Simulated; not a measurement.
# The (100) face of rock-salt YN (8-atom slab): surface electronic structure

Aim: the bands that angle-resolved photoemission would see on the (100) face of rock-salt YN (8-atom slab), and the vacuum level.

Method: DFT, PBE, plane-wave PAW, default files, scalar-relativistic, in the first sound run; inputs show where later runs differ.

## (1) Set-up

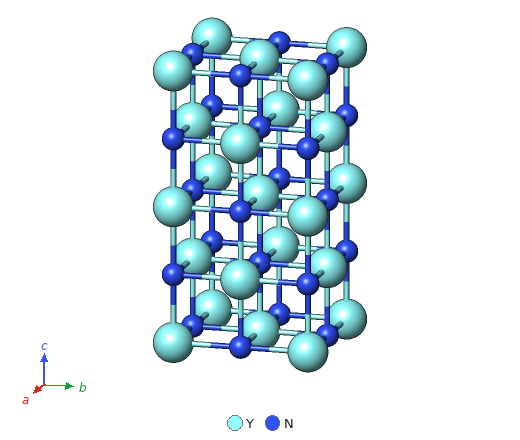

Start, viewed slightly off an axis; yttrium teal, nitrogen blue. 1×1×2 cells are drawn. This picture shows the conventional cell, with its axes. Some periodic images of atoms are drawn too.

As a file:

```cif
data_structure
_symmetry_space_group_name_H-M 'P 1'
_symmetry_Int_Tables_number 1
_cell_length_a 3.4486
_cell_length_b 3.4486
_cell_length_c 3.4486
_cell_angle_alpha 60.000
_cell_angle_beta 60.000
_cell_angle_gamma 60.000
_cell_volume 29.00
loop_
_atom_site_label
_atom_site_type_symbol
_atom_site_fract_x
_atom_site_fract_y
_atom_site_fract_z
_atom_site_occupancy
Y1 Y 0.00000 0.00000 0.00000 1
N2 N 0.50000 0.50000 0.50000 1
```

## (2) The crystal that the slab is cut from

The crystal itself, as given and without relaxation, is the reference for what the surface changes.

File input.yaml:

```yaml
crystal:
  lattice:
    - [0.0, 2.4385, 2.4385]
    - [2.4385, 0.0, 2.4385]
    - [2.4385, 2.4385, 0.0]
  atoms:
    - { symbol: "Y", position: [0.0, 0.0, 0.0] }
    - { symbol: "N", position: [0.5, 0.5, 0.5] }
kpoints:
  mp_grid: { grid: [10, 10, 10] }
scf:
  occupations: { method: fermi_dirac, width: 0.02 }
  n_extra_bands: 12
hamiltonian:
  xc: pbe
  pseudopotentials: { kind: paw }
output:
  forces: true
  stress: true
  efg: { contact_densities: true }
  dos:
    projected: true
    de: 0.05
    e_range: [-30, 12]
    nscf_kmesh: { grid: [14, 14, 14] }
```

Command:

```sh
dft run input.yaml --threads 4 --pin off --max-ram 8192MiB --backend cpu --events-out ev --progress --plain --runs-dir out
```

Numbers of over 12 decimals in the logs are rounded to 6 here.

The program printed:

```text
scf.n_extra_bands = 12 over 8 filled bands (N_el = 16.0): the run solves 20 bands
Y: output.efg is read without spin–orbit coupling, which moves field gradients at and beside such atoms by some per cent and up to a factor of two; PAW files take it under magnetization.noncollinear and magnetization.spin_orbit
Engine: dft, aarch64-unknown-linux-gnu
Pseudopotentials: kind: paw
Pseudopotential: Y, paw, valence charge 11, recommended cutoff 420 eV (normal), Y.paw
Pseudopotential: N, paw, valence charge 5, recommended cutoff 420 eV (normal), N.paw
Functional definition: PBE
  parameter kappa = 0.804
  parameter beta = 0.066725
  exchange = pbe_x(kappa = kappa, mu = beta*pi^2/3)
  correlation = pbe_c(beta = beta)
Crystal: 2 atoms, lattice volume = 29.000 Å³
Basis set: ecut = 420 eV, 537 PW (Γ), exchange–correlation on 48×48×48 points (8 copies of the dense FFT grid, shifted against one another)
Bands: 20, of which v1, the nominal top of the filled ones, is band 8 counted from 1 (7 counted from 0)
Symmetry: 48 space group operations
Space group: Fm-3m (ITA 225), of the structure as read, at distance tolerance 3.1e-5 Å
k-points: 47 of 1000
Non-local potential: Y, projectors of the file, l = 0: 3, l = 1: 2, l = 2: 2, l = 3: 1
Non-local potential: N, projectors of the file, l = 0: 2, l = 1: 2, l = 2: 1
PAW form: soft (Blöchl's): semilocal exchange-correlation on the pseudo side does not see the compensation charge
PAW one-centre angular grid: Y, 590 points (default); XC on 64 Gauss nodes
PAW one-centre angular grid: N, 110 points (default); XC on 64 Gauss nodes
Initial density: superposition of atomic densities (neutral atoms: chi_scale 0, normalization atom), corrected by the library's trained network
Initial wavefunctions: pseudopotential atomic-orbital guess
Functional: x = pbe(κ = 0.804, μ = 0.219515), c = pbe(β = 0.066725)
SCF iter   1: F=—  HF=-4236.076140 eV  |F-HF|=—  |Δ(HF+E_count)|=         —  Δρ=4.04e-4  dr2=2.81e-5  ethr=1.77e-3  ⟨swp⟩=5.7  Hψ=4422  notcnv=0  defer=80
preconditioner: auto → none  [insulator: Δε(μ)=0.180 eV  Ē_g=24.021 eV  σ=0.020 eV  W_gap=0.98  n_scr=8 (ndim 8)  ℏωp=25.8 eV  f_vac=0.000  D(μ)=0.01/eV (n_scr^D=0)  ε∞_Penn≈2.2]
SCF iter   2: F=—  HF=-4236.075777 eV  |F-HF|=—  |Δ(HF+E_count)|=   3.63e-4  Δρ=2.00e-4  dr2=3.38e-6  ethr=1.76e-7  ⟨swp⟩=3.0  Hψ=1965  notcnv=0  defer=173
SCF iter   3: F=—  HF=-4236.075791 eV  |F-HF|=—  |Δ(HF+E_count)|=   1.43e-5  Δρ=8.62e-5  dr2=5.40e-7  ethr=2.12e-8  ⟨swp⟩=2.0  Hψ=1092  notcnv=0  defer=173
iter 4 did not close the SCF: its close was put off for the readings that it lacked (scf_convergence_deferred on its scf_iter line)
SCF iter   4: F=-4236.075795 eV  HF=-4236.075795 eV  |F-HF|=3.93e-8  |Δ(HF+E_count)|=   3.88e-6  Δρ=1.26e-5  dr2=2.43e-8  ethr=3.37e-9  ⟨swp⟩=2.0  Hψ=1092  notcnv=0  defer=173
iter 5 did not close the SCF: its close was put off for the readings that it lacked (scf_convergence_deferred on its scf_iter line)
SCF iter   5: F=-4236.075795 eV  HF=-4236.075795 eV  |F-HF|=1.25e-9  |Δ(HF+E_count)|=   5.32e-8  Δρ=2.48e-6  dr2=1.91e-9  ethr=1.52e-10  ⟨swp⟩=2.7  Hψ=1032  notcnv=0  defer=173
SCF iter   6: F=-4236.075795 eV  HF=-4236.075795 eV  |F-HF|=8.28e-11  |Δ(HF+E_count)|=  8.19e-12  Δρ=5.98e-7  dr2=9.66e-11  ethr=1.19e-11  ⟨swp⟩=5.9  Hψ=3569  notcnv=0
SCF 1 converged in 6 iterations: F = -4236.075795 eV  dr2 = 9.66e-11
  greatest PAW one-centre occupation: 0.993 electrons in one spin orbital (limit 2), on the Y atom at site 0 (counted from 0), in its partial waves of l = 0
NSCF: frozen V_eff on 104 k-points
SCF converged after 6 iterations
Free energy (F): -4236.075795 eV
Harris-Foulkes:  -4236.075795 eV  (|F-HF|=8.28e-11)
Internal energy: -4236.075780 eV  (E = F + TS)
E sigma→0 (E₀):  -4236.075788 eV
Entropy (-TS):   -0.000015 eV (-0.007 meV/atom)
Fermi energy:    12.162187 eV
--- Per-component energies (eV) ---
  E_band       = -48.135087
  E_kinetic    = 437.852390
  E_local      = -600.767883  (includes V_loc(G=0)·N_el)
  E_nonlocal   = 94.798528
  E_hartree    = 185.232229
  E_xc         = -235.848481
  E_vxc        = -278.676880  (∫ρ·V_xc dr)
  E_paw        = -2952.172358  (= ΣΔE_a)
  E_vpaw       = -71.805887  (= ΣTr[D̂ρ^β])
  E_aug_tail   = 0.000095  (compensation charges beyond the density's cutoff)
  E_ewald      = -1165.170300
  E_smearing   = -0.000015  (= −TS)
  E_closure    = 0.000000  (closes the sum)
  Σ components = -4236.075795   (vs F -4236.075795, Δ=0.00e0)
--- Forces (eV/Å), atoms counted from 1 ---
  atom   1  Y     -0.00000000     0.00000000    -0.00000000
  atom   2  N      0.00000000    -0.00000000     0.00000000
  max |Σ_I F_I| component: 1.45e-29 eV/Å
--- Stress (GPa, compression-positive) ---
        2.943458      -0.000000       0.000000
       -0.000000       2.943458       0.000000
       -0.000000      -0.000000       2.943458
  P = ⅓ Tr σ = 2.9435 GPa (29.435 kbar)
--- PAW observables at the nuclei: V_zz in 10²¹ V/m², potentials from the cell's mean, atoms counted from 1 ---
  atom   1  Y  V_zz =    -0.000000   η = 0.0000   by run symmetry: forbidden
            electrostatic potential = -5719.645008 V   contact ρ = 443892.047341 e/Å³
  atom   2  N  V_zz =    -0.000000   η = 0.0000   by run symmetry: forbidden
            electrostatic potential = -520.840253 V   contact ρ = 1415.521974 e/Å³
--- Band table (eV; the first three rows and the last of 47) ---
  k-point 0: bands = [... 4 lower, -0.8346, 12.0727, 12.0727, 12.0727, 15.2289, 15.2289, 15.2289, 16.3111, ... 8 higher]
  k-point 1: bands = [... 4 lower, -0.6590, 11.4487, 11.7295, 11.7295, 15.3071, 15.4764, 15.4764, 16.8866, ... 8 higher]
  k-point 2: bands = [... 4 lower, -0.2119, 10.2437, 11.0351, 11.0351, 15.5335, 16.1337, 16.1337, 18.0967, ... 8 higher]
  k-point 46: bands = [... 4 lower, 0.0261, 10.0598, 10.5089, 10.6250, 15.1104, 17.1104, 19.4226, 20.0619, ... 8 higher]
```

Elapsed: 1.4 s, on 4 threads of Arm Neoverse V2, shared host; peak memory 0.34 GiB.

Reading the cycles: dr2 is the Hartree energy of the density residual (eV), the measure of convergence; HF is the Harris–Foulkes estimate of the energy, which meets the free energy F at convergence.

Numbers from this step:

| Quantity | Value |
| --- | --- |
| free energy | -4236.0758 eV |
| Fermi energy | 12.16 eV |
| symmetry operations | 48 |
| pressure | 2.943 GPa |
| gap on the k-mesh | 0.1790 eV |
| zero of energy | valence-band maximum |
| share of occupied states in no projected shell | 0.0034 of the occupied states in the window |

Maxima picked by a test of local sharpness, so broad peaks and shoulders can be missing; peaks within 0.45 eV of a curve's cut are left out. Valence peaks, by row:

| photon energy (eV) | binding energy (eV) | height (% of the maximum within 13 eV) | main shell | its share (%) |
| --- | --- | --- | --- | --- |
| 21.2 | 1.66 | 100 | N 2p | 67.1 |
| 60 | 20.81 | 23.58 | Y 4p | 91.83 |
| 60 | 11.81 | 20.66 | N 2s | 95.37 |
| 60 | 1.66 | 100 | N 2p | 96.94 |
| 1487 | 20.81 | 753.2 | Y 4p | 99.35 |
| 1487 | 11.86 | 100 | N 2s | 75.93 |
| 1487 | 1.66 | 83.52 | Y 4d | 76.49 |
| 5415 | 20.81 | 1259 | Y 4p | 99.63 |
| 5415 | 11.86 | 100 | N 2s | 70.46 |
| 5415 | 2.81 | 31.95 | Y 5s | 42.39 |
| 5415 | 1.71 | 44.36 | Y 4d | 65.46 |

Recipe: projected DOS times atomic cross section and asymmetry factor (unpolarised light, 54.7° from the beam), occupied states only, Fermi edge at 300 K, a Lorentzian width of 0.2 eV growing by 0.08 eV per eV of binding energy, and a resolution of 0.3 eV. Curves are cut 10 eV under the photon energy, above any shell that the free atom's threshold puts out of reach, or at the lower edge of the window: 10.7 eV at 21.2 eV, 23.1 eV at 60 eV, 23.1 eV at 1486.7 eV and 23.1 eV at 5414.7 eV. Matrix elements of the solid and inelastic losses aren't modelled, nor non-dipole terms, which matter above 3 keV.

How the area divides among the shells (%):

| shell | 21.2 eV | 60 eV | 1486.7 eV | 5414.7 eV |
| --- | --- | --- | --- | --- |
| Y 4p | 0.0 | 22.1 | 86.2 | 93.0 |
| Y 4d | 32.9 | 1.8 | 5.6 | 1.6 |
| N 2s | 0.0 | 15.0 | 6.5 | 3.9 |
| N 2p | 66.9 | 60.9 | 0.9 | 0.1 |

Cross sections used, in Mb an electron:

| shell | 21.2 eV | 60 eV | 1486.7 eV | 5414.7 eV |
| --- | --- | --- | --- | --- |
| Y 4p | - | 0.17 | 0.0021 | 8.9e-5 |
| Y 4d | 4.2 | 0.040 | 4.0e-4 | 4.7e-6 |
| N 2s | - | 0.42 | 5.8e-4 | 1.4e-5 |
| N 2p | 3.1 | 0.61 | 2.8e-5 | 1.8e-7 |

## (3) Relaxation

System of this step: YN. The cell holds 8 atoms: 4 Y and 4 N. Its edges and angles: a = 3.449 Å, b = 4.877 Å, c = 21.316 Å, α = 90.0°, β = 90.0°, γ = 135.0°. It derives from YN. How the cell was made: stoichiometric; both faces alike. Regions: L1, 2 atoms (1 Y and 1 N); L2, 2 atoms (1 N and 1 Y); L3, 2 atoms (1 N and 1 Y); rest, 2 atoms (1 N and 1 Y). Vacuum lies along c.

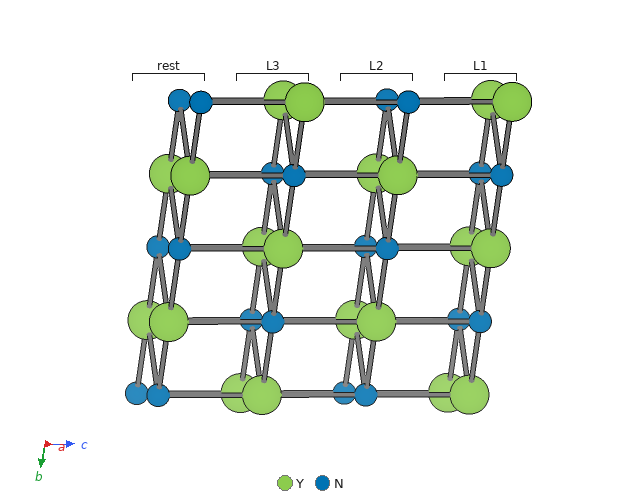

The cell of this step (yttrium green, nitrogen blue). 1×2×1 cells are drawn. Some periodic images of atoms are drawn too.

The cut or typed positions aren't at rest, and spectra shift with geometry, so the relaxation comes first. 4 atoms are held to stand for the bulk.

File input.yaml:

```yaml
crystal:
  lattice:
    - [3.4485597718, 0.0, 0.0]
    - [-3.4485597718, 3.4485597718, 0.0]
    - [0.0, 0.0, 21.3155]
  atoms:
    - { symbol: "Y", position: [1.0, 1.0, 0.671600479] }
    - { symbol: "N", position: [1.0, 0.5, 0.671600479] }
    - { symbol: "N", position: [1.0, 1.0, 0.55720016] }
    - { symbol: "Y", position: [1.0, 0.5, 0.55720016] }
    - { symbol: "N", position: [1.0, 0.5, 0.44279984] }
    - { symbol: "Y", position: [1.0, 1.0, 0.44279984] }
    - { symbol: "N", position: [1.0, 1.0, 0.328399521] }
    - { symbol: "Y", position: [1.0, 0.5, 0.328399521] }
kpoints:
  mp_grid: { grid: [8, 8, 1] }
scf:
  occupations: { method: fermi_dirac, width: 0.02 }
  n_extra_bands: 8
hamiltonian:
  xc: pbe
  pseudopotentials: { kind: paw }
output:
  forces: true
  write_potential: true
  volumetric_format: []
relax:
  f_tol: 0.03
  max_steps: 45
  constraints: [{ sites: [2, 3, 4, 5] }]
```

The program printed:

```text
[...]
Crystal: 8 atoms, lattice volume = 253.496 Å³
Basis set: ecut = 420 eV, 4915 PW (Γ), exchange–correlation on 48×72×288 points (8 copies of the dense FFT grid, shifted against one another)
Bands: 40, of which v1, the nominal top of the filled ones, is band 32 counted from 1 (31 counted from 0)
Symmetry: 16 space group operations
[...]
k-points: 15 of 64
[...]
SCF iter   1: F=—  HF=-16942.833838 eV  |F-HF|=—  |Δ(HF+E_count)|=         —  Δρ=1.71e-3  dr2=9.74e-2  ethr=1.77e-3  ⟨swp⟩=12.7  Hψ=3332  notcnv=0  defer=1
[...]
SCF iter   6: F=-16942.821794 eV  HF=-16942.821793 eV  |F-HF|=1.36e-6  |Δ(HF+E_count)|=   7.04e-6  Δρ=4.86e-5  dr2=4.58e-6  ethr=3.52e-8  ⟨swp⟩=11.1  Hψ=5445  notcnv=0
SCF 1 converged in 6 iterations: F = -16942.821794 eV  dr2 = 4.58e-6
[...]
relax step   1: F+E_penalty+E_count = -16942.82179410 eV  Δ(F+E_penalty+E_count) = +0.000e0 eV  max|allowed force component| = 4.604e-1 eV/Å  Δτ_max = 0.0000 Å  (6 SCF iters, dr2 threshold 2.25e-5 eV, accepted)
[...]
iter 1 solved again at ethr=8.99e-4 eV; its pass at ethr=3.10e-3 eV (dr2=5.75e-1 eV) is discarded
[...]
SCF iter   7: F=-16942.838082 eV  HF=-16942.838080 eV  |F-HF|=1.42e-6  |Δ(HF+E_count)|=   4.45e-6  Δρ=4.96e-5  dr2=5.84e-6  ethr=2.07e-8  ⟨swp⟩=9.7  Hψ=5094  notcnv=0
SCF 2 converged in 7 iterations: F = -16942.838082 eV  dr2 = 5.84e-6
relax step   2: F+E_penalty+E_count = -16942.83808163 eV  Δ(F+E_penalty+E_count) = -1.629e-2 eV  max|allowed force component| = 4.859e-1 eV/Å  Δτ_max = 0.1196 Å  (7 SCF iters, dr2 threshold 1.32e-5 eV, accepted)
SCF iter   1: F=—  HF=-16942.870922 eV  |F-HF|=—  |Δ(HF+E_count)|=         —  Δρ=1.93e-3  dr2=5.96e-2  ethr=9.65e-4  ⟨swp⟩=3.1  Hψ=1045  notcnv=0  defer=51
[...]
SCF iter   5: F=-16942.860815 eV  HF=-16942.860814 eV  |F-HF|=1.25e-6  |Δ(HF+E_count)|=   2.61e-5  Δρ=8.35e-5  dr2=8.55e-6  ethr=2.31e-8  ⟨swp⟩=10.1  Hψ=5303  notcnv=0
SCF 3 converged in 5 iterations: F = -16942.860815 eV  dr2 = 8.55e-6
relax step   3: F+E_penalty+E_count = -16942.86081513 eV  Δ(F+E_penalty+E_count) = -2.273e-2 eV  max|allowed force component| = 1.063e-1 eV/Å  Δτ_max = 0.0307 Å  (5 SCF iters, dr2 threshold 1.48e-5 eV, accepted)
SCF iter   1: F=—  HF=-16942.862290 eV  |F-HF|=—  |Δ(HF+E_count)|=         —  Δρ=6.50e-4  dr2=1.77e-3  ethr=1.01e-4  ⟨swp⟩=2.7  Hψ=997  notcnv=0  defer=51
[...]
SCF iter   7: F=-16942.861901 eV  HF=-16942.861901 eV  |F-HF|=2.72e-8  |Δ(HF+E_count)|=   1.12e-7  Δρ=4.65e-6  dr2=6.56e-8  ethr=1.56e-10  ⟨swp⟩=9.9  Hψ=4190  notcnv=0
SCF 4 converged in 7 iterations: F = -16942.861901 eV  dr2 = 6.56e-8
relax step   4: F+E_penalty+E_count = -16942.86190124 eV  Δ(F+E_penalty+E_count) = -1.086e-3 eV  max|allowed force component| = 2.771e-3 eV/Å  Δτ_max = 0.0118 Å  (7 SCF iters, accepted)
NSCF: frozen V_eff on 15 k-points
the band table was solved once a step of the walk had ended and its energy, with any forces and stress, was formed, with the checks that follow a solve (3378 applications of the Hamiltonian). They found nothing against the state; the energy, forces and stress were not computed again (output.eigenvalues in the input reference)
WARN: The output density's exchange-correlation potential varies sharply where the density is thin. Do not read a vacuum level from v_tot or v_xc, or from such a field of the output density. On a cell that repeats whose density bears no net charge and no dipole along the vacuum's axis use v_es (v_loc + v_h of the components); under efield.dipole_correction with no amplitude use v_es + v_field, which holds any externa [...]
SCF converged after 7 iterations
Free energy (F): -16942.861901 eV
[...]
Internal energy: -16942.861891 eV  (E = F + TS)
E sigma→0 (E₀):  -16942.861896 eV
Entropy (-TS):   -0.000010 eV (-0.001 meV/atom)
Fermi energy:    4.037760 eV
[...]
--- Forces (eV/Å), atoms counted from 1 ---
  atom   1  Y      0.00000000     0.00000000    -0.00277079
  atom   2  N      0.00000000     0.00000000    -0.00078570
  atom   3  N      0.00000000     0.00000000     0.34828874
  atom   4  Y      0.00000000     0.00000000    -0.04490694
  atom   5  N      0.00000000    -0.00000000    -0.34828874
  atom   6  Y      0.00000000     0.00000000     0.04490694
  atom   7  N      0.00000000     0.00000000     0.00078570
  atom   8  Y      0.00000000     0.00000000     0.00277079
  max |Σ_I F_I| component: 8.07e-17 eV/Å
--- Band table (eV; the first three rows and the last of 15) ---
  k-point 0: bands = [... 28 lower, 3.7114, 3.7114, 3.8861, 3.8861, 4.1756, 4.7422, 5.4919, 5.6970, ... 4 higher]
  k-point 1: bands = [... 28 lower, 3.1592, 3.1612, 3.3495, 3.4688, 4.9972, 5.4512, 5.6559, 5.9994, ... 4 higher]
  k-point 2: bands = [... 28 lower, 2.4321, 2.6553, 2.7056, 2.7879, 6.1031, 6.2907, 6.4025, 6.7865, ... 4 higher]
  k-point 14: bands = [... 28 lower, 3.3279, 3.3279, 3.3707, 3.3707, 4.8834, 4.8834, 6.2887, 6.2887, ... 4 higher]
--- Relaxed structure (4 steps of the walk, 4 accepted, 0 SCFs on fresh bases) ---
  F+E_penalty+E_count = -16942.86190124 eV   max|allowed force component| = 2.771e-3 eV/Å
  atoms:
    - { symbol: Y, position: [1.0, 1.0, 0.669445] }
    - { symbol: N, position: [1.0, 0.5, 0.667713] }
    - { symbol: N, position: [1.0, 1.0, 0.55720016] }
    - { symbol: Y, position: [1.0, 0.5, 0.55720016] }
    - { symbol: N, position: [1.0, 0.5, 0.44279984] }
    - { symbol: Y, position: [1.0, 1.0, 0.44279984] }
    - { symbol: N, position: [1.0, 1.0, 0.332287] }
    - { symbol: Y, position: [1.0, 0.5, 0.330555] }
```

Elapsed: 7 s, on 4 threads; peak memory 0.66 GiB.

The steps of the relaxation:

| step | energy less that of the first step (eV) | largest force component (eV/Å) |
| --- | --- | --- |
| 1 | 0.0000 | 0.4604 |
| 2 | -0.0163 | 0.4859 |
| 3 | -0.0390 | 0.1063 |
| 4 | -0.0401 | 0.0028 |

Forces are held to the 16 operations that the run works with; a distortion that breaks them can't arise in this run.

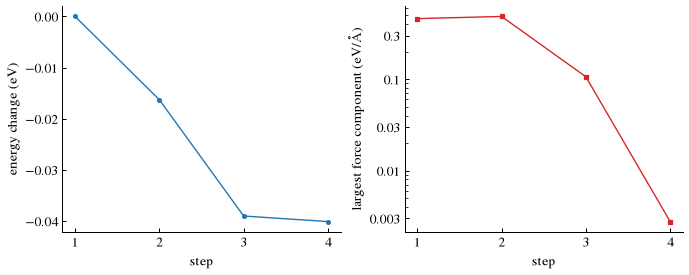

Energy and largest force along the relaxation.

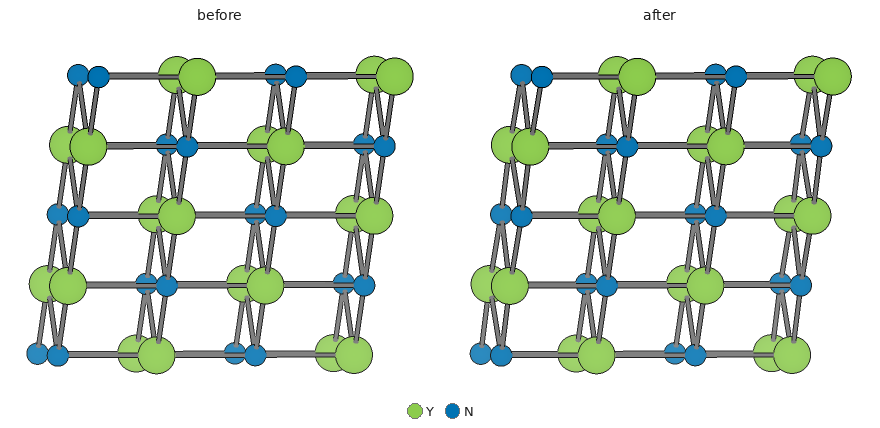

The structure before and after the relaxation, drawn at the same scale.

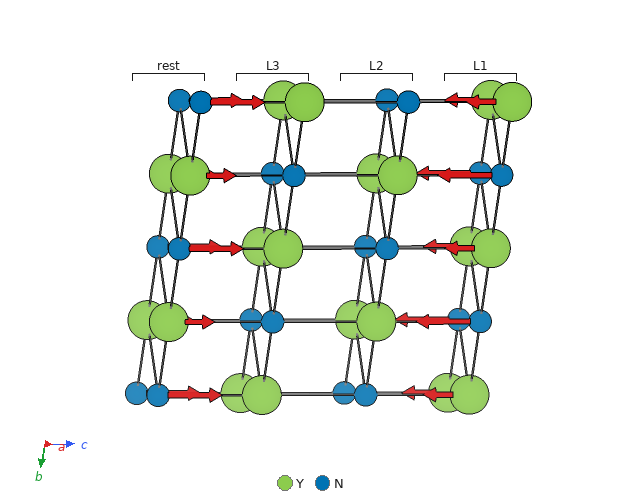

Displacements in the relaxation, exaggerated; the longest in the cell stands for 0.08 Å. 1×2×1 cells are drawn. Some periodic images of atoms are drawn too.

The atoms that moved most (Å):

| atom | dx | dy | dz | length |
| --- | --- | --- | --- | --- |
| N2 | 0.000 | 0.000 | -0.083 | 0.083 |
| N7 | 0.000 | 0.000 | 0.083 | 0.083 |
| Y1 | 0.000 | 0.000 | -0.046 | 0.046 |
| Y8 | 0.000 | 0.000 | 0.046 | 0.046 |

The relaxed structure:

```cif
data_structure
_symmetry_space_group_name_H-M 'P 1'
_symmetry_Int_Tables_number 1
_cell_length_a 3.4486
_cell_length_b 4.8770
_cell_length_c 21.3155
_cell_angle_alpha 90.000
_cell_angle_beta 90.000
_cell_angle_gamma 135.000
_cell_volume 253.50
loop_
_atom_site_label
_atom_site_type_symbol
_atom_site_fract_x
_atom_site_fract_y
_atom_site_fract_z
_atom_site_occupancy
Y1 Y 0.00000 0.00000 0.66944 1
N2 N 0.00000 0.50000 0.66771 1
N3 N 0.00000 0.00000 0.55720 1
Y4 Y 0.00000 0.50000 0.55720 1
N5 N 0.00000 0.50000 0.44280 1
Y6 Y 0.00000 0.00000 0.44280 1
N7 N 0.00000 0.00000 0.33229 1
Y8 Y 0.00000 0.50000 0.33056 1
```

Numbers from this step:

```
free energy                                                         : -16942.8619 eV
Fermi energy                                                        : 4.038 eV
symmetry operations                                                 : 16
gap on the k-mesh                                                   : 0.2895 eV
ionisation potential, upper face                                    : 3.153 eV
upper vacuum level less the lowest empty level (Kohn–Sham affinity) : 2.863 eV
ionisation potential, lower face                                    : 3.153 eV
```

The relaxation ends 5.0 meV an atom lower, with a largest force component of 0.0028 eV/Å on the free atoms.

(Continued in part 2 of 3.)

[Logs are printed without paths, hosts, clocks, repeated set-up lines and the standing remarks that a program may print on its own settings, such as how far it seeks lower states.]

[Hosts, paths, dates, database ids (printed as entryN), source tags and the programs' standing remarks are cut or masked in the printed files.]

[Maps of the electrostatic potential energy from the program leave out the sawtooth potential of an applied field or a dipole correction, so their vacuum need not be flat; work functions include it.]
